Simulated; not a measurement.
# SiC: a jump into a vacancy on the Si sites, part 2 of 3

The task, for SiC: find the energy that an atom of Si needs to jump into a neighbouring vacancy.

DFT PBE, scalar-relativistic, plane waves, PAW.

## (4) The atom set half-way, relaxed in that symmetry

input.yaml reads:

```yaml
crystal:
  lattice:
    - [-1.5458832052, 2.6775482539, -5.0740211779]
    - [-1.5458832052, 2.6775482539, 5.0740211779]
    - [6.1835328207, 0.0, 0.0]
  atoms:
    - { symbol: Si, position: [0.5810515675, 0.5856150991, 0.1666666667] }
    - { symbol: Si, position: [0.3310515675, 0.3356150991, 0.6666666667] }
    - { symbol: Si, position: [0.8310515675, 0.8356150991, 0.6666666667] }
    - { symbol: Si, position: [0.9143849009, 0.4189484325, 0.3333333333] }
    - { symbol: Si, position: [0.4143849009, 0.9189484325, 0.3333333333] }
    - { symbol: Si, position: [0.9143849009, 0.4189484325, 0.8333333333] }
    - { symbol: Si, position: [0.4143849009, 0.9189484325, 0.8333333333] }
    - { symbol: C, position: [0.1431150991, 0.5235515675, 0.1666666667] }
    - { symbol: C, position: [0.6431150991, 0.0235515675, 0.1666666667] }
    - { symbol: C, position: [0.1431150991, 0.5235515675, 0.6666666667] }
    - { symbol: C, position: [0.6431150991, 0.0235515675, 0.6666666667] }
    - { symbol: C, position: [0.7264484325, 0.6068849009, 0.3333333333] }
    - { symbol: C, position: [0.2264484325, 0.1068849009, 0.3333333333] }
    - { symbol: C, position: [0.7264484325, 0.6068849009, 0.8333333333] }
    - { symbol: C, position: [0.2264484325, 0.1068849009, 0.8333333333] }
total_charge: -4
basis:
  ecutwfc: 420
kpoints:
  mp_grid: { grid: [6, 6, 6] }
hamiltonian:
  xc: pbe
scf:
  occupations: { method: gaussian, width: 0.05 }
output:
  forces: true
  stress: true
  eigenvalues: true
relax:
  adjacent_minimum: "off"
  f_tol: 0.02
  max_steps: 60
  escape_saddle: false
```

Run with:

```bash
dft run input.yaml --threads 4 --pin off --max-ram 9216MiB --backend cpu --events-out ev --progress --plain --runs-dir out
```

Output:

```text
Warning: output.stress: scf.convergence.dr2_threshold = 1e-7 eV (the SCF's general default) is looser than the 1.5e-9 eV advised for a printed stress (1e-10 eV for each atom of the cell: 15). What an SCF threshold leaves in a stress goes as its square root, and in the free energy as the threshold itself, and one threshold admits the most on a small cell: of the crystals measured, under no hybrid functional and no lock of the moments, on runs that ended without the residual-converged pass, on stresses that held no estimate of that error, the worst erred by over 100 MPa in a component at 1e-7 eV an atom and by under 5 at 1e-10. Every solve of this run answers to scf.convergence.dr2_threshold, and the tensor of one is reported: a single SCF on the reported geometry and on this run's grids (its basis.xc_grid and basis.ecutrho_ratio typed), with scf.convergence.dr2_threshold at 1.5e-9 eV or tighter, prints it and tightens no other solve. Else set scf.convergence.dr2_threshold to 1.5e-9 eV or tighter. The threshold is an SCF's pass mark: one that does not reach it within its budget of iterations ends unconverged, or closes short of it on a stop that the run arms, and scf.convergence.dr2_threshold's page says what that costs each kind of run
Warning: RAYON_NUM_THREADS=4 ignored (pool sized by the plan → 4); use --threads N
Engine: dft, aarch64-unknown-linux-gnu
Pseudopotentials: kind: paw
Pseudopotential: Si, paw, valence charge 4, recommended cutoff 420 eV (normal), Si.paw
Pseudopotential: C, paw, valence charge 4, recommended cutoff 420 eV (normal), C.paw
Functional definition: PBE
  parameter kappa = 0.804
  parameter beta = 0.06672455060314922
  exchange = pbe_x(kappa = kappa, mu = beta*pi^2/3)
  correlation = pbe_c(beta = beta)
Crystal: 15 atoms, lattice volume = 168.018 Å³
Basis set: ecut = 420 eV, 3279 PW (Γ), exchange–correlation on 80×80×90 points (8 copies of the dense FFT grid, shifted against one another)
Bands: 47, of which v1, the nominal top of the filled ones, is band 32 counted from 1 (31 counted from 0)
Symmetry: 2 space group operations
Space group: Cm (ITA 8), of the structure as read, at distance tolerance 5.5e-5 Å
k-points: 68 of 216 (time reversal used)
Non-local potential: Si, projectors of the file, l = 0: 2, l = 1: 2, l = 2: 2
Non-local potential: C, projectors of the file, l = 0: 2, l = 1: 2, l = 2: 1
PAW form: soft (Blöchl's): semilocal exchange-correlation on the pseudo side does not see the compensation charge
PAW one-centre angular grid: Si, 110 points (default); XC on 64 Gauss nodes
PAW one-centre angular grid: C, 110 points (default); XC on 64 Gauss nodes
Initial density: superposition of atomic densities (neutral atoms scaled as one to the charged cell's electrons: chi_scale 0, normalization atom), corrected by the library's trained network
Initial wavefunctions: pseudopotential atomic-orbital guess
Functional: x = pbe(κ = 0.804, μ = 0.2195149727645171), c = pbe(β = 0.06672455060314922)
SCF iter   1: F=—  HF=-6397.622759 eV  |F-HF|=—  |Δ(HF+E_count)|=         —  Δρ=6.35e-2  dr2=1.43e1  ethr=1.77e-3  ⟨swp⟩=6.3  Hψ=15668  notcnv=0  defer=284
preconditioner: auto → Resta (q_TF=auto, 2.323 Å⁻¹)  ε∞=5.2  [insulator: Δε(μ)=0.428 eV  Ē_g=11.130 eV  σ=0.050 eV  W_gap=1.00  n_scr=34 (ndim 8)  ℏωp=22.9 eV  f_vac=0.000  D(μ)=0.00/eV (n_scr^D=0)  ε∞_Penn≈5.2]
SCF iter   2: F=—  HF=-6394.475631 eV  |F-HF|=—  |Δ(HF+E_count)|=    3.15e0  Δρ=2.75e-2  dr2=1.68e0  ethr=1.77e-3  ⟨swp⟩=3.1  Hψ=6864  notcnv=0  defer=581
preconditioner: auto → Kerker (q_TF=auto, 2.323 Å⁻¹)  [metal: Δε(μ)=0.011 eV  Ē_g=11.143 eV  σ=0.050 eV  W_gap=0.12  n_scr=34 (ndim 8)  ℏωp=22.9 eV  f_vac=0.000  D(μ)=4.33/eV (n_scr^D=26)]
SCF iter   3: F=—  HF=-6394.238192 eV  |F-HF|=—  |Δ(HF+E_count)|=   2.37e-1  Δρ=1.42e-2  dr2=6.21e-1  ethr=1.77e-3  ⟨swp⟩=2.1  Hψ=3973  notcnv=0  defer=551
SCF iter   4: F=—  HF=-6394.102567 eV  |F-HF|=—  |Δ(HF+E_count)|=   1.36e-1  Δρ=9.34e-3  dr2=2.51e-1  ethr=9.71e-4  ⟨swp⟩=3.0  Hψ=4749  notcnv=0  defer=552
SCF iter   5: F=—  HF=-6394.050062 eV  |F-HF|=—  |Δ(HF+E_count)|=   5.25e-2  Δρ=3.66e-3  dr2=4.74e-2  ethr=3.93e-4  ⟨swp⟩=2.9  Hψ=5396  notcnv=0  defer=544
SCF iter   6: F=—  HF=-6394.043910 eV  |F-HF|=—  |Δ(HF+E_count)|=   6.15e-3  Δρ=1.22e-3  dr2=6.79e-3  ethr=7.40e-5  ⟨swp⟩=2.6  Hψ=3942  notcnv=0  defer=541
SCF iter   7: F=—  HF=-6394.043229 eV  |F-HF|=—  |Δ(HF+E_count)|=   6.81e-4  Δρ=2.03e-4  dr2=1.82e-4  ethr=1.06e-5  ⟨swp⟩=1.8  Hψ=3095  notcnv=0  defer=541
SCF iter   8: F=—  HF=-6394.043208 eV  |F-HF|=—  |Δ(HF+E_count)|=   2.09e-5  Δρ=5.86e-5  dr2=1.24e-5  ethr=2.84e-7  ⟨swp⟩=2.2  Hψ=4260  notcnv=0  defer=541
SCF iter   9: F=-6394.043207 eV  HF=-6394.043207 eV  |F-HF|=6.51e-7  |Δ(HF+E_count)|=   5.35e-7  Δρ=1.69e-5  dr2=9.81e-7  ethr=1.56e-8  ⟨swp⟩=14.4  Hψ=18754  notcnv=0
SCF 1 converged in 9 iterations: F = -6394.043207 eV  dr2 = 9.81e-7
relax step   1: F+E_penalty+E_count = -6394.04320668 eV  Δ(F+E_penalty+E_count) = +0.000e0 eV  max|allowed force component| = 6.641e1 eV/Å  Δτ_max = 0.0000 Å  (9 SCF iters, dr2 threshold 1.00e-5 eV, accepted)
Initial density: handed on by an earlier stage of this run
Initial wavefunctions: those handed on with the density
SCF iter   1: F=—  HF=-6410.523888 eV  |F-HF|=—  |Δ(HF+E_count)|=         —  Δρ=3.72e-2  dr2=2.24e0  ethr=3.10e-3  ⟨swp⟩=5.8  Hψ=12461  notcnv=0  defer=306
preconditioner: auto → Kerker (q_TF=auto, 2.323 Å⁻¹)  [metal: Δε(μ)=0.023 eV  Ē_g=11.169 eV  σ=0.050 eV  W_gap=0.24  n_scr=34 (ndim 8)  ℏωp=22.9 eV  f_vac=0.000  D(μ)=2.67/eV (n_scr^D=12)]
SCF iter   2: F=—  HF=-6410.060350 eV  |F-HF|=—  |Δ(HF+E_count)|=   4.64e-1  Δρ=1.52e-2  dr2=3.13e-1  ethr=3.10e-3  ⟨swp⟩=2.4  Hψ=5235  notcnv=0  defer=525
SCF iter   3: F=—  HF=-6409.993485 eV  |F-HF|=—  |Δ(HF+E_count)|=   6.69e-2  Δρ=4.51e-3  dr2=4.06e-2  ethr=4.90e-4  ⟨swp⟩=2.1  Hψ=5001  notcnv=0  defer=586
SCF iter   4: F=—  HF=-6409.987008 eV  |F-HF|=—  |Δ(HF+E_count)|=   6.48e-3  Δρ=9.28e-4  dr2=3.22e-3  ethr=6.35e-5  ⟨swp⟩=2.9  Hψ=5299  notcnv=0  defer=586
SCF iter   5: F=—  HF=-6409.986374 eV  |F-HF|=—  |Δ(HF+E_count)|=   6.34e-4  Δρ=2.80e-4  dr2=2.63e-4  ethr=5.03e-6  ⟨swp⟩=2.3  Hψ=4430  notcnv=0  defer=586
SCF iter   6: F=-6409.986323 eV  HF=-6409.986345 eV  |F-HF|=2.15e-5  |Δ(HF+E_count)|=   2.88e-5  Δρ=9.78e-5  dr2=3.49e-5  ethr=1.56e-7  ⟨swp⟩=12.0  Hψ=17905  notcnv=0
SCF 2 converged in 6 iterations: F = -6409.986323 eV  dr2 = 3.49e-5
relax step   2: F+E_penalty+E_count = -6409.98632329 eV  Δ(F+E_penalty+E_count) = -1.594e1 eV  max|allowed force component| = 1.840e1 eV/Å  Δτ_max = 0.1744 Å  (6 SCF iters, dr2 threshold 1.00e-4 eV, accepted)
iter 1 solved again at ethr=1.16e-3 eV; its pass at ethr=3.10e-3 eV (dr2=7.45e-1 eV) is discarded
SCF iter   1: F=—  HF=-6413.262024 eV  |F-HF|=—  |Δ(HF+E_count)|=         —  Δρ=1.93e-2  dr2=7.42e-1  ethr=1.16e-3  ⟨swp⟩=1.0  Hψ=12082  notcnv=0  defer=595
preconditioner: auto → Kerker (q_TF=auto, 2.323 Å⁻¹)  [metal: Δε(μ)=0.008 eV  Ē_g=11.178 eV  σ=0.050 eV  W_gap=0.09  n_scr=34 (ndim 8)  ℏωp=22.9 eV  f_vac=0.000  D(μ)=2.70/eV (n_scr^D=12)]
SCF iter   2: F=—  HF=-6413.098739 eV  |F-HF|=—  |Δ(HF+E_count)|=   1.63e-1  Δρ=8.16e-3  dr2=1.18e-1  ethr=1.16e-3  ⟨swp⟩=2.7  Hψ=4347  notcnv=0  defer=595
SCF iter   3: F=—  HF=-6413.065817 eV  |F-HF|=—  |Δ(HF+E_count)|=   3.29e-2  Δρ=2.70e-3  dr2=1.65e-2  ethr=1.84e-4  ⟨swp⟩=2.5  Hψ=5498  notcnv=0  defer=589
SCF iter   4: F=—  HF=-6413.062743 eV  |F-HF|=—  |Δ(HF+E_count)|=   3.07e-3  Δρ=8.05e-4  dr2=1.81e-3  ethr=2.58e-5  ⟨swp⟩=2.5  Hψ=4440  notcnv=0  defer=589
SCF iter   5: F=—  HF=-6413.062523 eV  |F-HF|=—  |Δ(HF+E_count)|=   2.20e-4  Δρ=2.85e-4  dr2=3.02e-4  ethr=2.83e-6  ⟨swp⟩=2.7  Hψ=4346  notcnv=0  defer=589
SCF iter   6: F=-6413.062470 eV  HF=-6413.062478 eV  |F-HF|=8.58e-6  |Δ(HF+E_count)|=   4.44e-5  Δρ=7.33e-5  dr2=2.01e-5  ethr=1.56e-7  ⟨swp⟩=11.5  Hψ=18346  notcnv=0
SCF 3 converged in 6 iterations: F = -6413.062470 eV  dr2 = 2.01e-5
relax step   3: F+E_penalty+E_count = -6413.06246978 eV  Δ(F+E_penalty+E_count) = -3.076e0 eV  max|allowed force component| = 7.236e0 eV/Å  Δτ_max = 0.0899 Å  (6 SCF iters, dr2 threshold 1.00e-4 eV, accepted)
[... 10 lines left out ...]
relax step   4: F+E_penalty+E_count = -6414.10058226 eV  Δ(F+E_penalty+E_count) = -1.038e0 eV  max|allowed force component| = 1.096e0 eV/Å  Δτ_max = 0.2000 Å  (7 SCF iters, dr2 threshold 1.00e-4 eV, accepted)
[... 9 lines left out ...]
relax step   5: F+E_penalty+E_count = -6414.16119977 eV  Δ(F+E_penalty+E_count) = -6.062e-2 eV  max|allowed force component| = 9.387e-1 eV/Å  Δτ_max = 0.1936 Å  (6 SCF iters, dr2 threshold 7.51e-5 eV, accepted)
[... 8 lines left out ...]
relax step   6: F+E_penalty+E_count = -6414.28100552 eV  Δ(F+E_penalty+E_count) = -1.198e-1 eV  max|allowed force component| = 1.331e-1 eV/Å  Δτ_max = 0.1282 Å  (6 SCF iters, dr2 threshold 5.51e-5 eV, accepted)
[... 7 lines left out ...]
relax step   7: F+E_penalty+E_count = -6414.28260670 eV  Δ(F+E_penalty+E_count) = -1.601e-3 eV  max|allowed force component| = 1.152e-2 eV/Å  Δτ_max = 0.0067 Å  (5 SCF iters, dr2 threshold 1.11e-6 eV, accepted)
iter 1 solved again at ethr=1.19e-9 eV; its pass at ethr=3.10e-3 eV (dr2=7.62e-7 eV) is discarded
SCF iter   1: F=—  HF=-6414.282570 eV  |F-HF|=—  |Δ(HF+E_count)|=         —  Δρ=1.25e-5  dr2=7.61e-7  ethr=1.19e-9  ⟨swp⟩=1.0  Hψ=8024  notcnv=0
preconditioner: auto → Kerker (q_TF=auto, 2.323 Å⁻¹)  [metal: Δε(μ)=0.006 eV  Ē_g=11.153 eV  σ=0.050 eV  W_gap=0.07  n_scr=34 (ndim 8)  ℏωp=22.9 eV  f_vac=0.000  D(μ)=2.85/eV (n_scr^D=16)]
SCF iter   2: F=—  HF=-6414.282607 eV  |F-HF|=—  |Δ(HF+E_count)|=   3.69e-5  Δρ=7.75e-6  dr2=3.10e-7  ethr=1.19e-9  ⟨swp⟩=2.7  Hψ=4824  notcnv=0
SCF iter   3: F=-6414.282607 eV  HF=-6414.282607 eV  |F-HF|=6.47e-8  |Δ(HF+E_count)|=   4.66e-8  Δρ=4.48e-6  dr2=9.56e-8  ethr=1.56e-10  ⟨swp⟩=3.0  Hψ=10359  notcnv=0
SCF 8 converged in 3 iterations: F = -6414.282607 eV  dr2 = 9.56e-8
relax step   8: F+E_penalty+E_count = -6414.28260704 eV  Δ(F+E_penalty+E_count) = -3.396e-7 eV  max|allowed force component| = 1.159e-2 eV/Å  Δτ_max = 0.0000 Å  (3 SCF iters, accepted)
SCF converged after 3 iterations
Free energy (F): -6414.282607 eV
Harris-Foulkes:  -6414.282607 eV  (|F-HF|=6.47e-8)
Internal energy: -6414.279044 eV  (E = F + TS)
E sigma→0 (E₀):  -6414.280826 eV
Entropy (-TS):   -0.003563 eV (-0.238 meV/atom)
Fermi energy:    10.360971 eV
--- Per-component energies (eV) ---
  E_band       = 173.739530
  E_kinetic    = 1088.089878
  E_local      = -935.218304  (includes V_loc(G=0)·N_el)
  E_nonlocal   = 402.915307
  E_hartree    = 280.286884
  E_xc         = -822.135548
  E_vxc        = -870.960031  (∫ρ·V_xc dr)
  E_paw        = -4384.738303  (= ΣΔE_a)
  E_vpaw       = -71.662090  (= ΣTr[D̂ρ^β])
  E_aug_tail   = 0.000102  (compensation charges beyond the density's cutoff)
  E_ewald      = -2043.479060
  E_smearing   = -0.003563  (= −TS)
  E_closure    = -0.000000  (closes the sum)
  E_deformation_potential = -65.231780  (in the stress; not in F)
  Σ components = -6414.282607   (vs F -6414.282607, Δ=0.00e0)
--- Forces (eV/Å), atoms counted from 1 ---
  atom   1  Si     0.00966295     0.00557891    -0.00390571
  atom   2  Si    -0.01158432    -0.00668821    -0.01018825
  atom   3  Si     0.00639944     0.00369472     0.01138085
  atom   4  Si    -0.00359654    -0.00207646    -0.00890027
  atom   5  Si    -0.00393608    -0.00227250     0.00667599
  atom   6  Si     0.00287626     0.00044086    -0.00828916
  atom   7  Si     0.00181993     0.00227048    -0.00828916
  atom   8  C     -0.00057506    -0.00269904     0.00900085
  atom   9  C     -0.00262496     0.00085150     0.00900085
  atom  10  C     -0.00040327    -0.00023283    -0.00384021
  atom  11  C      0.00110741     0.00063937     0.01008909
  atom  12  C     -0.00864134    -0.00498908    -0.00640681
  atom  13  C      0.00116536     0.00067282    -0.00586149
  atom  14  C      0.00455508     0.00179075     0.00470216
  atom  15  C      0.00382837     0.00304945     0.00470216
  max |Σ_I F_I| component: 1.29e-4 eV/Å
--- Stress (GPa, compression-positive) ---
      -15.648675       5.940673      -2.499000
        5.940673     -22.508373      -1.442799
       -2.499000      -1.442798     -17.293705
  P = ⅓ Tr σ = -18.4836 GPa (-184.836 kbar)
--- Band table (eV; the first three rows and the last of 68) ---
  k-point 0: bands = ["-7.2198", "-4.0248", "-3.5182", "-3.2697", "-3.0764", "-2.7514", "-2.4221", "-2.1439", "-0.8349", "-0.5992", "-0.1760", "0.2491", "1.1136", "2.9844", "3.2879", "3.5135", "4.7571", "5.0342", "5.3257", "5.6062", "5.6479", "5.8831", "5.9325", "6.7629", "6.8948", "7.4531", "7.5653", "7.9162", "8.2548", "8.7285", "8.8787", "10.4867", "10.5017", "10.7817", "11.3952", "11.6099", "12.1950", "12.4640", "12.6365", "13.2512", "13.4552", "14.1306", "14.1959", "14.7443", "14.9639", "15.3104", "15.3942"]
  k-point 1: bands = ["-7.1170", "-4.4157", "-3.5965", "-3.4253", "-3.1455", "-2.6734", "-2.4281", "-1.8081", "-0.6926", "-0.3257", "0.0451", "0.1892", "1.3411", "2.8790", "3.4252", "3.4655", "4.6657", "5.0157", "5.1468", "5.2021", "5.5208", "6.0139", "6.0169", "6.4377", "6.7669", "7.0852", "7.3728", "7.5927", "8.2045", "8.7093", "8.8843", "10.5023", "10.6597", "11.0864", "11.5950", "12.0721", "12.4650", "12.7332", "12.7482", "13.5296", "13.8056", "14.3251", "14.3928", "14.8912", "14.9014", "15.2335", "15.8136"]
  k-point 2: bands = ["-6.8377", "-5.1644", "-3.7191", "-3.3657", "-3.2648", "-2.7592", "-2.4461", "-1.5958", "-0.3043", "0.1929", "0.4522", "0.5612", "1.8976", "2.2988", "3.6477", "3.7960", "3.9332", "4.2881", "4.8242", "5.2919", "5.4064", "5.7639", "5.9193", "6.3623", "6.5566", "6.7573", "6.7843", "7.4979", "7.9160", "8.2448", "8.9658", "10.4905", "10.9936", "11.6074", "11.9951", "12.7305", "12.8745", "13.3869", "13.4127", "13.8981", "14.3243", "14.5472", "14.8926", "14.8948", "15.1561", "15.7140", "16.0113"]
  k-point 67: bands = ["-5.6309", "-5.3180", "-5.0775", "-4.4844", "-3.8322", "-3.1848", "-1.8010", "-1.4831", "0.3944", "1.4734", "1.7947", "2.3241", "2.8948", "2.9729", "3.0390", "3.5403", "3.6130", "3.6864", "4.3787", "4.7429", "5.1875", "5.3361", "5.6346", "5.9488", "6.0516", "6.4671", "6.7153", "6.7491", "7.0251", "7.2643", "8.1501", "9.9669", "10.0500", "11.9496", "12.0582", "12.1275", "12.4258", "13.7342", "14.5580", "14.9565", "15.2202", "15.4802", "15.5502", "15.8976", "16.0481", "16.3575", "16.5304"]
--- Relaxed structure (8 steps of the walk, 8 accepted, 0 SCFs on fresh bases) ---
  F+E_penalty+E_count = -6414.28260704 eV   max|allowed force component| = 1.159e-2 eV/Å
  atoms:
    - { symbol: Si, position: [0.531692977623821, 0.5770422248987809, 0.10873520252260196] }
    - { symbol: Si, position: [0.31961274266648215, 0.3098693936362296, 0.6294821363027119] }
    - { symbol: Si, position: [0.8516543664748959, 0.842250526145653, 0.6939048926205491] }
    - { symbol: Si, position: [0.924537540485274, 0.4067641248758205, 0.3313016653610943] }
    - { symbol: Si, position: [0.38863976314705323, 0.9393376036221937, 0.32797736676924694] }
    - { symbol: Si, position: [0.9132286297340978, 0.42293989486547867, 0.8419615723818854] }
    - { symbol: Si, position: [0.41902167751640645, 0.9287329426477875, 0.8419615723818853] }
    - { symbol: C, position: [0.16153119698301863, 0.5420537054795852, 0.16505391427475818] }
    - { symbol: C, position: [0.6230002087951727, 0.003522717291739641, 0.16505391427475816] }
    - { symbol: C, position: [0.14824591484722088, 0.5228478606837785, 0.6710937755309996] }
    - { symbol: C, position: [0.6527640971653541, 0.022044835104960747, 0.6748089322703148] }
    - { symbol: C, position: [0.7703586868603708, 0.6110689905974073, 0.381427677457778] }
    - { symbol: C, position: [0.21586025801896883, 0.10789452809307984, 0.3237547861120487] }
    - { symbol: C, position: [0.7072212190859212, 0.586828809473742, 0.8384079625196837] }
    - { symbol: C, position: [0.2515791530459417, 0.1311867434337626, 0.8384079625196837] }
```

Run time: 3.2 min. Hardware: 4 threads of Arm Neoverse N1, shared host; peak memory 0.82 GiB.

The steps of the relaxation:

| step | E - E(step 1) (eV/cell) | largest force component (eV/Å) |
| --- | --- | --- |
| 1 | 0.0000 | 66.4108 |
| 2 | -15.9431 | 18.4041 |
| 3 | -19.0193 | 7.2359 |
| 4 | -20.0574 | 1.0962 |
| 5 | -20.1180 | 0.9387 |
| 6 | -20.2378 | 0.1331 |
| 7 | -20.2394 | 0.0115 |
| 8 | -20.2394 | 0.0116 |

Step 1 is the start.

## (5) Relaxing the state after the jump

input.yaml, as its differences from that of step 4:

```diff
@@ -6,3 +6,3 @@
   atoms:
-    - { symbol: Si, position: [0.5810515675, 0.5856150991, 0.1666666667] }
+    - { symbol: Si, position: [0.3310515675, 0.3356150991, 0.1666666667] }
     - { symbol: Si, position: [0.3310515675, 0.3356150991, 0.6666666667] }
@@ -34,2 +34,6 @@
   eigenvalues: true
+  write_density: true
+  write_potential: true
+  elf: true
+  volumetric_format: npy
 relax:
@@ -37,3 +41,2 @@
   f_tol: 0.02
-  max_steps: 60
-  escape_saddle: false
+  max_steps: 50
```

Run with:

```bash
dft run input.yaml --threads 4 --pin off --max-ram 9216MiB --backend cpu --events-out ev --progress --plain --runs-dir out
```

Output (excerpt; [...] marks lines left out):

```text
Warning: output.stress: scf.convergence.dr2_threshold = 1e-7 eV (the SCF's general default) is looser than the 1.5e-9 eV advised for a printed stress (1e-10 eV for each atom of the cell: 15). What an SCF threshold leaves in a stress goes as its square root, and in the free energy as the [...]
Warning: RAYON_NUM_THREADS=4 ignored (pool sized by the plan → 4); use --threads N
[...]
[... 3 set-up lines as earlier in the session ...]
[...]
    - { symbol: C, position: [0.1475357201865407, 0.5208844679565405, 0.1684201881430812] }
    - { symbol: C, position: [0.6247760587733902, 0.03988291570372465, 0.16465897447711475] }
    - { symbol: C, position: [0.14797462111563786, 0.5242524646589773, 0.6677853463603053] }
    - { symbol: C, position: [0.6435328817013278, 0.019810725244667537, 0.6677853463603053] }
    - { symbol: C, position: [0.7261026963121713, 0.6029224440805829, 0.3430427439705583] }
    - { symbol: C, position: [0.2401202998899753, 0.11694004765838704, 0.34304274397055823] }
    - { symbol: C, position: [0.7237883519273536, 0.5909079147673579, 0.8146962666947115] }
    - { symbol: C, position: [0.22332643519990553, 0.10607663692663977, 0.8294030721265453] }
```

Wall time 2.1 min (4 threads of Arm Neoverse N1, shared host); peak memory 0.75 GiB.

The steps of the relaxation:

| step | energy from step 1 (eV/cell) | largest force component (eV/Å) |
| --- | --- | --- |
| 1 | 0.0000 | 3.0093 |
| 2 | -0.9715 | 1.3060 |
| 3 | -1.1823 | 0.1277 |
| 4 | -1.1865 | 0.0440 |
| 5 | -1.1868 | 0.0089 |

Step 1 is the start.

Axes a, b and c in the maps are those of this run's conventional cell (a, b, c = 10.148, 6.184, 7.377 Å).

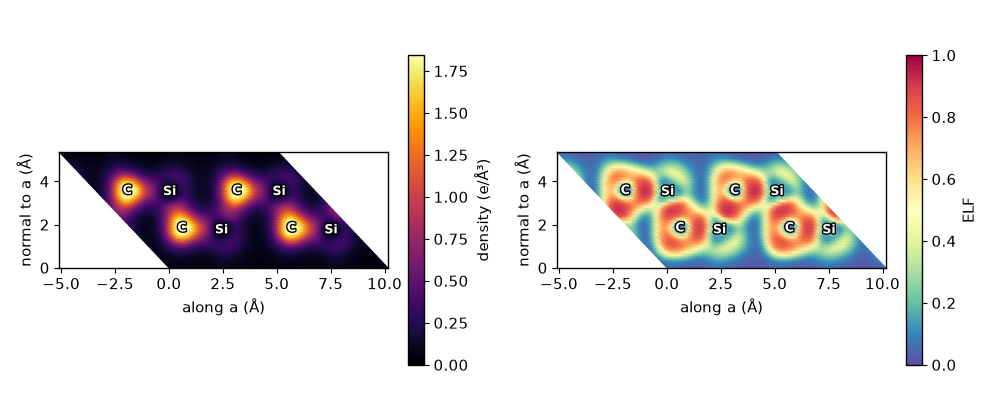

Density (left) and ELF (right) in a lattice plane of the grid's cell (edges 10.15 and 7.38 Å, at 0.002 of the third edge), which holds Si and C. Only atoms in the plane are labelled. Both are smooth fields of the valence electrons: close to the nuclei they are not physical.

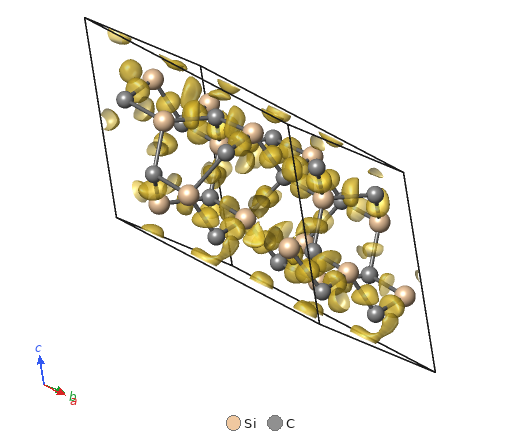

Surface of ELF = 0.85, drawn in one cell.

Maxima of ELF outside the ion cores: 0.93 on the C–Si line, 0.9 Å from C; 0.91 on the Si–C line, 0.9 Å from Si; 0.87 beside C, off the lines to its neighbours, 0.8 Å from C.

[end of part 2 of 3]
